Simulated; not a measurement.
**BH2 (doublet): trial inputs and their diagnosis at scale of all distances = 1.139**

3 inputs are run for BH2 (doublet) as typed; the log has to tell whether the result can be used and what must change.

The runs use an electronic-structure code, Gaussian basis; the settings change from run to run.

11 further runs of the same task are left out: 7 that didn't finish, 4 set aside as unsound or not needed.

### 1 The system

The geometry derives from a PBE0/def2-TZVP stationary point (not a proven minimum). All distances are scaled together.

3 atoms, charge 0, spin multiplicity 2.

Atoms are counted from 1 here; the program's logs count them from 0.

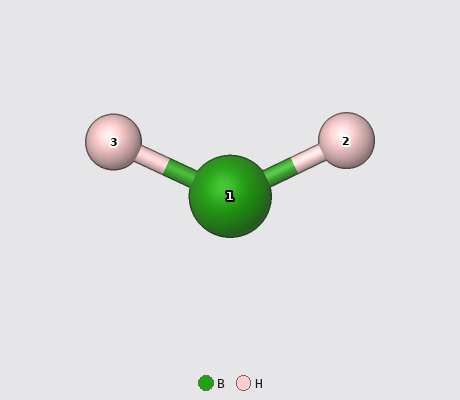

The geometry (boron green, hydrogen pink); atoms are numbered from 1 in the order of the file.

### 2 Try 1

Contents of in.yaml:

```yaml
crystal:
  periodic: [false, false, false]
  atoms:
    - {symbol: B, position_ang: [0.000000, -0.091127, 0.000000]}
    - {symbol: H, position_ang: [0.000000, 0.488707, -1.226712]}
    - {symbol: H, position_ang: [0.000000, 0.488707, 1.226712]}
basis:
  gaussian: {orbitals: def2-SVPD}
magnetization: {spin_polarized: false, initial_magnetization: 2}
hamiltonian: {xc: hf}
output: {orbitals: {seedname: orbitals}}
```

Command:

```sh
> dft run in.yaml --threads 1 --pin off --events-out ev --progress --plain --max-ram 2393MiB
```

The log of the run:

```text
Error: a molecule whose nuclei and cores have a total charge of 7 cannot have a net charge of 0 together with 2 unpaired electrons
```

It took 0.03 s on 1 thread of Intel Xeon Platinum 8375C at 2.90GHz, shared host.

What is wrong: The run was refused. The number of unpaired electrons doesn't fit the electron count. Fix: make charge and initial_magnetization agree.

### 3 Try 2

Contents of in.yaml:

```yaml
crystal:
  periodic: [false, false, false]
  atoms:
    - {symbol: B, position_ang: [0.000000, -0.091127, 0.000000]}
    - {symbol: H, position_ang: [0.000000, 0.488707, -1.226712]}
    - {symbol: H, position_ang: [0.000000, 0.488707, 1.226712]}
basis:
  gaussian: {orbitals: def2-mTZVP}
magnetization: {spin_polarized: false, initial_magnetization: 1}
correlation: {method: ccsd_t, frozen_orbitals: {B: 9}}
```

Launched as before.

The log of the run:

```text
Functional definition: HF
  name "HF"
  cite "Fock, Z. Phys. 61, 126 (1930) doi:10.1007/BF01340294"
  parent pbe
  exchange = exact_x
  correlation = 0
Error: "frozen_orbitals" has no count for H
```

It took 0.06 s on 1 thread of Intel Xeon Platinum 8375C at 2.90GHz, shared host.

Diagnosis: The run was refused. The frozen-orbital counts are incomplete or too large. Cure: leave frozen_orbitals out, or give each element a count that its core has.

### 4 Try 3

Contents of in.yaml:

```yaml
crystal:
  periodic: [false, false, false]
  atoms:
    - {symbol: B, position_ang: [0.000000, -0.091127, 0.000000]}
    - {symbol: H, position_ang: [0.000000, 0.488707, -1.226712]}
    - {symbol: H, position_ang: [0.000000, 0.488707, 1.226712]}
basis:
  gaussian: {orbitals: 6-31G}
magnetization: {spin_polarized: false, initial_magnetization: 1}
correlation: {method: fic_mrcisd_q, electrons: outside_noble_gas, active_space: {window: {electrons: 3, orbitals: 3}, places: [1, 2]}}
scf: {lower_state_search: off}
```

The command is unchanged.

The log of the run:

```text
Error: invalid value for `correlation.active_space`: name one of window, places and ras
```

Run time: 0.03 s. Hardware: 1 thread of Intel Xeon Platinum 8375C at 2.90GHz, shared host.

Diagnosis: The run was refused. The active space is defined twice. Fix: keep one definition.

### 5 Summary

```
try                       level    ended                                                            cause    time
  1                HF/def2-SVPD  refused  the number of unpaired electrons doesn't fit the electron count  0.03 s
  2  CCSD(T) on ROHF/def2-mTZVP  refused            the frozen-orbital counts are incomplete or too large  0.06 s
  3         MRCISD+Q(3,3)/6-31G  refused                                the active space is defined twice  0.03 s
```

3 refused.
